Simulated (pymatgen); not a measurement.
# Powder pattern of YTiO₃

YTiO₃ in the orthorhombic space group Pnma, a = 5.690 Å, b = 7.613 Å and c = 5.338 Å. The neutron powder pattern was calculated from the crystal structure from 1° to 30° for neutrons of 1.225 Å (kinematic theory, the nuclei alone scatter, the atoms at rest). Lines under 0.5 % of the strongest are left out.

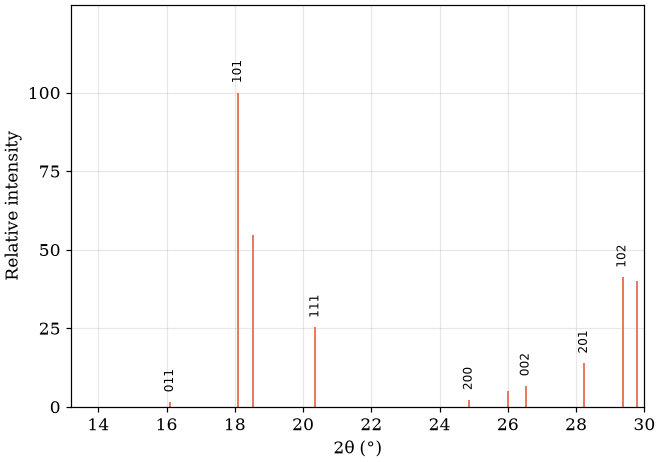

(101) dominates at 2θ = 18.10° (d = 3.893 Å). The next strongest, (020) at 18.52°, reaches 55 % of it. Five lines reach a fifth of the strongest: (101), (020), (111), (102) and (211). Towards low angles the pattern ends with (011) at 16.11°, from planes 4.371 Å apart.

The nine strongest lines:

| 2θ (°) | d (Å) | hkl | planes | relative intensity |
| --- | --- | --- | --- | --- |
| 18.10 | 3.893 | 101 | 4 | 100 |
| 18.52 | 3.807 | 020 | 2 | 55 |
| 20.36 | 3.466 | 111 | 8 | 25 |
| 24.86 | 2.845 | 200 | 2 | 2 |
| 26.01 | 2.722 | 121 | 8 | 5 |
| 26.53 | 2.669 | 002 | 2 | 7 |
| 28.24 | 2.511 | 201 | 4 | 14 |
| 29.37 | 2.416 | 102 | 4 | 41 |
| 29.77 | 2.384 | 211 | 8 | 40 |

The run (pymatgen, neutron powder pattern, YTiO3) took 1.6 s on 1 thread of Arm Neoverse V1, shared host.
